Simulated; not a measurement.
**InSe: Wannier-function calculation**

The run: Wannier-function calculation of InSe (R3m, 4 atoms in the cell). Method and program: maximally localised Wannier functions of r2SCAN bands, plane waves, PAW, no spin polarisation.

The structure derives from an entry of the Crystallography Open Database. The geometry comes from this level: r2scan-rvv10. It belongs to a series of runs on one base structure; here: anion s p.

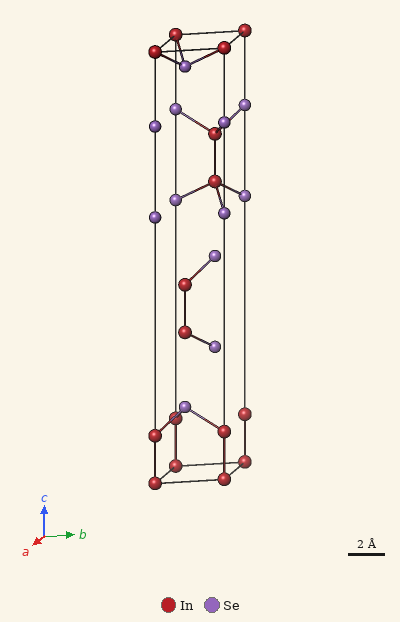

Figure 1. The input geometry (ball-and-stick view of the cell 3 times as large as that of the calculation, set on its symmetry axes, seen slightly off an axis). An atom can appear more than once, as a periodic image. Near neighbours in the periodic cell (some may lie outside the picture): In has 1 In at 2.79 Å and 3 Se at 2.64 Å; Se has 3 In at 2.64 Å.

**The input**
```yaml
crystal:
  lattice:
    - [2.0105578949, 1.1607961418, 8.4106659994]
    - [-2.0105578949, 1.1607961418, 8.4106659994]
    - [0.0, -2.3215922836, 8.4106659994]
  atoms:
    - { symbol: In, position: [0.0004771579, 0.0004771579, 0.0004771579] }
    - { symbol: In, position: [0.1108703957, 0.1108703957, 0.1108703957] }
    - { symbol: Se, position: [0.6169580853, 0.6169580853, 0.6169580853] }
    - { symbol: Se, position: [0.8276943611, 0.8276943611, 0.8276943611] }
kpoints:
  mp_grid: { grid: [6, 6, 6] }
  band_path:
    path:
      - [[0.0, 0.0, 0.0], [-0.5, -0.5, -0.5], [-0.5, -0.179365384675, -0.820634615325]]
      - [[-0.179365384675, 0.179365384675, -0.5], [1.882169029005e-16, 1.882169029005e-16, -0.5], [0.0, 0.0, 0.0], [2.010532755612e-16, 0.3396826923375, -0.3396826923375]]
      - [[-0.3396826923375, 2.141000820399e-16, -0.6603173076625], [-0.5, 2.129237777107e-16, -0.5], [0.0, 0.0, 0.0]]
    npoints: 10
hamiltonian:
  xc: r2scan
scf:
  occupations: { method: fixed }
  n_extra_bands: 6
output:
  forces: false
  stress: false
  eigenvalues: true
  wannier:
    kmesh: [6, 6, 6]
    projections: [{ species: Se, l: s, shell: 4 }, { species: Se, l: p, shell: 4 }]
    minimise: true
    write_hr: true
    conv_tol: 1.0e-08
    max_iter: 3000
  write_density: true
  write_potential: true
  elf: true
  volumetric_format: npy
```

**File wannier.win**
```
! dft wannier90 interface
! projections by site (counted from 0) and shell: 2 4S, 3 4S, 2 4P, 3 4P
! states of the run's bands (counted from 1): 21-22, 24-29
! their least projectability: 0.2986
num_bands = 8
num_wann  = 8
num_iter  = 2000
conv_tol = 1e-8
conv_window = 5
guiding_centres = true
ws_search_size = 3 2 2
write_hr = true

begin unit_cell_cart
Ang
       2.0105578948637635        1.160796141820921             8.4106659994
      -2.0105578948637635        1.160796141820921             8.4106659994
                      0.0       -2.321592283641842             8.4106659994
end unit_cell_cart

begin atoms_frac
In              0.0004771579             0.0004771579             0.0004771579
In              0.1108703957             0.1108703957             0.1108703957
Se              0.6169580853             0.6169580853             0.6169580853
Se              0.8276943611             0.8276943611             0.8276943611
end atoms_frac

mp_grid = 6 6 6
```

Run as:
```bash
dft run input.yaml --threads 4 --pin off --max-ram 3686MiB --backend cpu --events-out ev --progress --plain --runs-dir out
```

**Output**
```
basis.fft_grid_basis auto: the FFT boxes are laid along the combinations [[1, -1, 0], [0, 1, 0], [0, -1, 1]] of the cell's own vectors, 4.021, 8.725 and 4.021 Å long. The dense box has 30×64×30 points. Along the cell's own vectors, as sized, it would have 64×64×64, 4.55 times as many. Of the 6 symmetry operations that the crystal satisfies within crystal.symmetry.tolerance (time reversal apart; of a slab, those that keep its plane) the dense box along the cell's own vectors carries 6, and the one as laid loses 4 of those. basis.fft_grid_basis: typed keeps the cell's own vectors: state it where this run's energies or levels are differenced outside the engine with another run's, or held beside a run that keeps those vectors. Those combinations have planes normal to reciprocal vector 3, as the cell's own vectors have. Each planar average written beside output.write_density, output.write_potential has a row for each plane of the box: 30. The volumetric files lie along those combinations, not along the cell's own vectors: a cube or XSF file states them, and fields.json those of NumPy files.
scf.n_extra_bands = 6 over 29 filled bands (N_el = 58.0): the run solves 35 bands
Engine: dft, aarch64-unknown-linux-gnu
Pseudopotentials: kind: paw
Pseudopotential: In, paw, valence charge 13, recommended cutoff 500 eV (meta_gga), In.paw
Pseudopotential: Se, paw, valence charge 16, recommended cutoff 500 eV (meta_gga), Se.paw
Functional definition: r2SCAN
  parameter k0 = 0.174
  parameter k1 = 0.065
  parameter a1 = 4.9479
  exchange = r2scan_x(k0 = k0, k1 = k1, a1 = a1)
  correlation = r2scan_c
Crystal: 4 atoms, lattice volume = 117.775 Å³
Basis set: ecut = 500 eV, 3001 PW (Γ), FFT grids on a1−a2, a2, −a2+a3, exchange–correlation on 120×256×120 points (64 copies of the dense FFT grid, shifted against one another)
Bands: 35, of which v1, the nominal top of the filled ones, is band 29 counted from 1 (28 counted from 0)
Symmetry: 6 space group operations
Space group: R3m (ITA 160), of the structure as read, at distance tolerance 4.9e-5 Å
k-points: 32 of 216 (time reversal used)
Non-local potential: In, projectors of the file, l = 0: 2, l = 1: 2, l = 2: 2, l = 3: 2
Non-local potential: Se, projectors of the file, l = 0: 2, l = 1: 2, l = 2: 3, l = 3: 1
PAW form: soft (Blöchl's): semilocal exchange-correlation on the pseudo side does not see the compensation charge
PAW frozen core: In, regenerated for the run's functional (the file was generated under x = pbe(κ = 0.804, μ = 0.2195149727645171), c = pbe(β = 0.06672455060314922))
PAW frozen core: Se, regenerated for the run's functional (the file was generated under x = pbe(κ = 0.804, μ = 0.2195149727645171), c = pbe(β = 0.06672455060314922))
PAW one-centre angular grid: In, 590 points (default); XC on 289 of its mesh's 2783 points in the sphere
PAW one-centre angular grid: Se, 590 points (default); XC on 160 Gauss nodes
Initial density: superposition of atomic densities (neutral atoms: chi_scale 0, normalization atom), corrected by the library's trained network
Initial wavefunctions: pseudopotential atomic-orbital guess
Functional: x = r2scan, c = r2scan; τ floored in thin density (d = 2e-4 eV/Å³)
SCF iter   1: F=—  HF=-22182.585957 eV  |F-HF|=—  |Δ(HF+E_count)|=         —  Δρ=5.96e-3  dr2=3.27e-2  dr2_τ=1.55e-2  ethr=1.77e-3  ⟨swp⟩=5.0  Hψ=4016  notcnv=0  defer=128
preconditioner: auto → Resta (q_TF=auto, 2.424 Å⁻¹)  ε∞=3.0  [insulator: Δε(μ)=0.803 eV  Ē_g=14.761 eV  n_scr=30 (ndim 8)  ℏωp=21.1 eV  f_vac=0.090  ε∞_Penn≈3.0]
SCF iter   2: F=—  HF=-22182.598169 eV  |F-HF|=—  |Δ(HF+E_count)|=   1.22e-2  Δρ=2.46e-3  dr2=5.15e-3  dr2_τ=2.32e-4  ethr=5.64e-5  ⟨swp⟩=2.5  Hψ=2063  notcnv=0  defer=128
SCF iter   3: F=—  HF=-22182.598433 eV  |F-HF|=—  |Δ(HF+E_count)|=   2.65e-4  Δρ=6.97e-4  dr2=5.05e-4  dr2_τ=1.46e-5  ethr=8.87e-6  ⟨swp⟩=2.7  Hψ=1733  notcnv=0  defer=128
SCF iter   4: F=—  HF=-22182.598523 eV  |F-HF|=—  |Δ(HF+E_count)|=   8.95e-5  Δρ=1.70e-4  dr2=4.13e-5  dr2_τ=1.66e-6  ethr=8.70e-7  ⟨swp⟩=3.0  Hψ=2074  notcnv=0  defer=128
SCF iter   5: F=—  HF=-22182.598530 eV  |F-HF|=—  |Δ(HF+E_count)|=   6.88e-6  Δρ=5.43e-5  dr2=4.90e-6  dr2_τ=1.19e-7  ethr=7.12e-8  ⟨swp⟩=2.0  Hψ=2010  notcnv=0  defer=41
SCF iter   6: F=—  HF=-22182.598532 eV  |F-HF|=—  |Δ(HF+E_count)|=   1.73e-6  Δρ=1.59e-5  dr2=5.94e-7  dr2_τ=1.15e-8  ethr=8.45e-9  ⟨swp⟩=2.0  Hψ=1619  notcnv=0  defer=46
SCF iter   7: F=-22182.598532 eV  HF=-22182.598532 eV  |F-HF|=1.92e-8  |Δ(HF+E_count)|=   2.58e-7  Δρ=4.80e-6  dr2=3.69e-8  dr2_τ=2.59e-9  ethr=1.72e-10  ⟨swp⟩=9.2  Hψ=4272  notcnv=0
SCF 1 converged in 7 iterations: F = -22182.598532 eV  dr2 = 3.69e-8
  greatest PAW one-centre occupation: 1.000 electrons in one spin orbital (limit 2), on the Se atom at site 3 (counted from 0), in its partial waves of l = 2
NSCF: frozen V_eff on 73 k-points
NSCF: frozen V_eff on 34 k-points
the Wannier pass solved 34 of the 216 points of its mesh, and has the states at the others by symmetry: states obtained by the crystal's operations at points that were solved too leave a residual of 3.41e-13 eV (read by the count's bands and the next), within 5.56e-6 eV
SCF converged after 7 iterations
Free energy (F): -22182.598532 eV
Harris-Foulkes:  -22182.598532 eV  (|F-HF|=1.92e-8)
Internal energy: -22182.598532 eV  (E = F + TS)
E sigma→0 (E₀):  -22182.598532 eV
Fermi energy:    6.976782 eV
--- Per-component energies (eV) ---
  E_band       = -959.757456
  E_kinetic    = 723.000805
  E_local      = -7938.864474  (includes V_loc(G=0)·N_el)
  E_nonlocal   = -454.860538
  E_hartree    = 3661.456476
  E_xc         = -597.942815
  E_vxc        = -424.099248  (∫ρ·V_xc dr)
  E_paw        = -12219.683114  (= ΣΔE_a)
  E_vpaw       = -213.008207  (= ΣTr[D̂ρ^β])
  E_aug_tail   = -0.000400  (compensation charges beyond the density's cutoff)
  E_vtau       = 25.165586  (kinetic-family band-sum trace: ∫τ·v_τ [+ j·A + Jᵃ·Aᵃ] dr)
  E_ewald      = -5354.106024
  E_core_change = -1.598449  (= ΣΔE_core)
  E_smearing   = -0.000000  (= −TS)
  E_closure    = -0.000000  (closes the sum)
  Σ components = -22182.598532   (vs F -22182.598532, Δ=0.00e0)
--- Band table (eV; the first three rows and the last of 32) ---
  k-point 0: bands = ["-41.2652", "-41.2652", "-41.2621", "-41.2621", "-41.2359", "-41.2359", "-41.2339", "-41.2339", "-41.2240", "-41.2224", "-8.3951", "-8.1971", "-8.1971", "-8.1078", "-8.1078", "-8.0931", "-8.0931", "-7.9003", "-7.9003", "-7.8890", "-7.0318", "-6.6124", "0.5093", "3.6139", "5.4851", "5.5814", "5.5814", "5.6650", "5.6650", "8.9654", "9.5055", "11.6128", "11.6128", "12.7324", "12.8910"]
  k-point 1: bands = ["-41.2652", "-41.2651", "-41.2620", "-41.2620", "-41.2359", "-41.2359", "-41.2339", "-41.2339", "-41.2240", "-41.2224", "-8.4030", "-8.2843", "-8.2130", "-8.1929", "-8.1003", "-8.0884", "-8.0792", "-7.9427", "-7.9027", "-7.8113", "-6.7316", "-6.3614", "0.7010", "3.0830", "4.1997", "5.0720", "5.2605", "5.3842", "5.9124", "9.4236", "10.0349", "11.0478", "11.8439", "11.9714", "13.2943"]
  k-point 2: bands = ["-41.2652", "-41.2650", "-41.2620", "-41.2618", "-41.2359", "-41.2359", "-41.2339", "-41.2339", "-41.2239", "-41.2223", "-8.4850", "-8.3607", "-8.3299", "-8.1911", "-8.1146", "-8.0497", "-8.0444", "-7.9622", "-7.9070", "-7.7513", "-6.1096", "-5.8413", "0.7656", "1.8949", "3.0682", "4.7558", "4.8247", "4.8669", "5.7290", "8.7801", "9.3484", "11.1616", "11.5949", "12.0169", "13.9674"]
  k-point 31: bands = ["-41.2652", "-41.2652", "-41.2621", "-41.2621", "-41.2359", "-41.2359", "-41.2339", "-41.2339", "-41.2240", "-41.2224", "-8.3950", "-8.1973", "-8.1973", "-8.1077", "-8.1077", "-8.0931", "-8.0931", "-7.9002", "-7.9002", "-7.8978", "-6.8738", "-6.7789", "0.8647", "2.6519", "5.5054", "5.5054", "5.7476", "5.7476", "6.9768", "7.7988", "9.5387", "11.5329", "11.5329", "13.0187", "13.0187"]
Wannier search: line search 1 of at most 3000: gauge-dependent spread (as the search counts it) 6.2436643 Å², largest recent change 1.2e0 Å² and fall left 4.5e-2 Å² against conv_tol 1.0e-8 Å², 0 stops escaped
```

**File rho_z.tsv**
```
# z_ang	rho[e/angstrom^3]
# format = dft-planar-average/11
# lattice	2.010557895	1.160796142	8.410665999
# lattice	-2.010557895	1.160796142	8.410665999
# lattice	0.000000000	-2.321592284	8.410665999
# sites	4
# site	49	0.000000000	0.000000000	0.012039647
# site	49	0.000000000	0.000000000	2.797481602
# site	34	0.000000000	0.000000000	15.567085173
# site	34	0.000000000	0.000000000	20.884382462
0.000000	6.833864e-1
0.290840	6.905072e-1
0.581680	6.744286e-1
0.872520	6.273253e-1
1.163360	5.516885e-1
1.454200	4.586804e-1
1.745040	3.628802e-1
2.035880	2.772257e-1
2.326720	2.096919e-1
2.617560	1.630911e-1
2.908400	1.366743e-1
3.199240	1.269777e-1
3.490080	1.311166e-1
3.780919	1.508829e-1
4.071759	1.937712e-1
4.362599	2.721120e-1
4.653439	3.934423e-1
4.944279	5.378544e-1
5.235119	6.494930e-1
5.525959	6.757079e-1
5.816799	6.242161e-1
6.107639	5.641837e-1
6.398479	5.654958e-1
6.689319	6.428381e-1
6.980159	7.465300e-1
7.270999	8.037652e-1
7.561839	7.844478e-1
7.852679	7.246116e-1
8.143519	6.796859e-1
8.434359	6.711855e-1
```

**File v_z.tsv**
```
# z_ang	v_es[eV]	v_tot[eV]
# format = dft-planar-average/11
# xc	r2scan
# density_cutoff_ev	2000
# datasets	In=:simpson_from_first_knot:soft:shift=0	Se=:simpson_from_first_knot:soft:shift=0
# lattice	2.010557895	1.160796142	8.410665999
# lattice	-2.010557895	1.160796142	8.410665999
# lattice	0.000000000	-2.321592284	8.410665999
# sites	4
# site	49	0.000000000	0.000000000	0.012039647
# site	49	0.000000000	0.000000000	2.797481602
# site	34	0.000000000	0.000000000	15.567085173
# site	34	0.000000000	0.000000000	20.884382462
0.000000	1.242634e0	-1.012920e1
0.290840	1.320212e0	-9.866951e0
0.581680	1.687270e0	-9.213930e0
0.872520	2.254082e0	-8.268492e0
1.163360	2.921837e0	-7.148324e0
1.454200	3.676538e0	-5.880027e0
1.745040	4.533685e0	-4.484181e0
2.035880	5.455135e0	-3.029414e0
2.326720	6.359861e0	-1.650788e0
2.617560	7.151644e0	-5.138727e-1
2.908400	7.748963e0	2.934941e-1
3.199240	8.098994e0	7.277115e-1
3.490080	8.219563e0	8.351400e-1
3.780919	8.206097e0	7.194966e-1
4.071759	8.149356e0	4.784631e-1
4.362599	8.053577e0	1.454496e-1
4.653439	7.863455e0	-3.391099e-1
4.944279	7.516390e0	-9.914426e-1
5.235119	7.035920e0	-1.775852e0
5.525959	6.524837e0	-2.615916e0
5.816799	6.054660e0	-3.403760e0
6.107639	5.613421e0	-4.150668e0
6.398479	5.129571e0	-4.924850e0
6.689319	4.581704e0	-5.761021e0
6.980159	4.030461e0	-6.599094e0
7.270999	3.510910e0	-7.356116e0
7.561839	2.993410e0	-8.100241e0
7.852679	2.445859e0	-8.838060e0
8.143519	1.896145e0	-9.489011e0
8.434359	1.457213e0	-9.972097e0
```

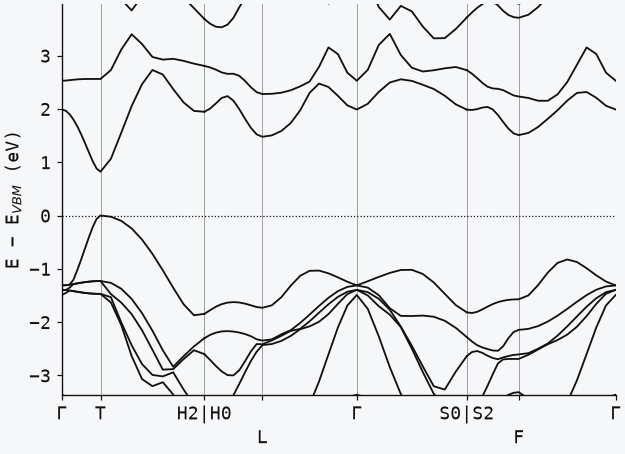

Figure 2. Band structure along Γ–T–H2|H0–L–Γ–S0|S2–F–Γ, with energies from the valence-band top. There is a gap of 0.82 eV on this path, direct, at T.

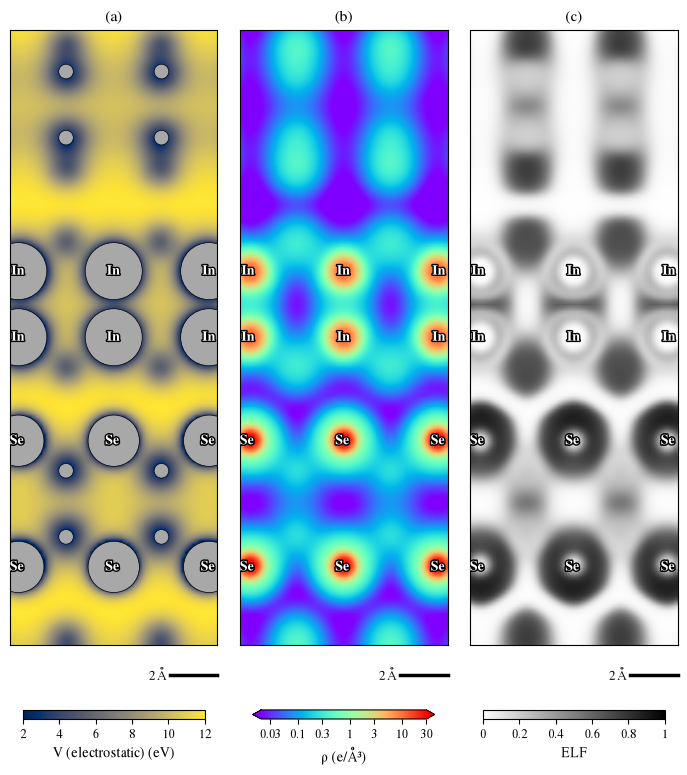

Figure 3. (a) electrostatic potential (local pseudopotential plus Hartree) felt by an electron; (b) valence pseudo-density; (c) electron localisation function on the (010) plane of the conventional cell. Grey discs, where drawn, cover atomic cores. The section cuts through In and Se sites. In–In (2.79 Å): ρ at the midpoint is about 0.35 e/Å³; the ELF is about 0.60 at the midpoint. Away from the nuclei the density in this plane falls to 0.007 e/Å³ at its lowest. Outside the cores the potential energy rises away from the atoms and is highest about 2.1 Å from the nearest atoms; outside the discs it spans about 10 eV, and its zero is arbitrary. The fields are those of the smooth PAW valence density.

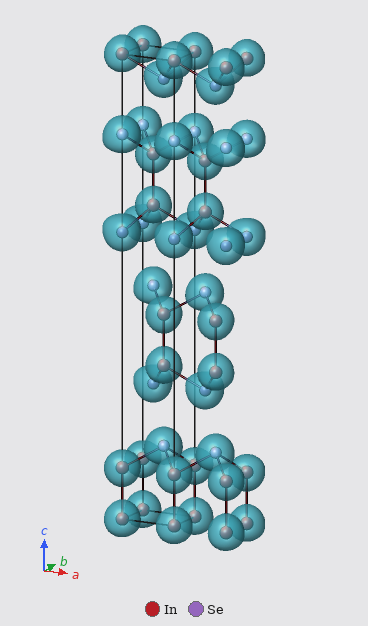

Figure 4. Isosurface of the valence electron density at 0.5 e/Å³ (cyan), seen slightly off an axis. Sticks mark near contacts. The outline is the cell set on symmetry axes. At this value the density breaks into separate islands; it holds about 80 % of the electrons treated as valence (semicore included). It is pinched off along the In–Se (2.64 Å) and In–In (2.79 Å) contacts. On the grid the lowest density along these lines, outside the cores, is 0.39 e/Å³ (In–Se, 2.64 Å) and 0.35 e/Å³ (In–In, 2.79 Å).

**Results in brief**

| quantity | value |
| --- | --- |
| outcome | converged |
| space group (tolerance 0.01 Å) | R3m (160) |
| electrons treated | 58 |
| free energy | −22182.5985 eV |
| total spread of the Wannier functions | 27.400 Å² |
| Fermi energy | 6.977 eV |
| gap on the k-point mesh | 0.82 eV |
| hardware | 4 threads of Arm Neoverse V2, 24 GiB of memory available, shared host |
| wall time | 18 s (CPU time 70 s) |
| peak memory | 0.86 GiB |
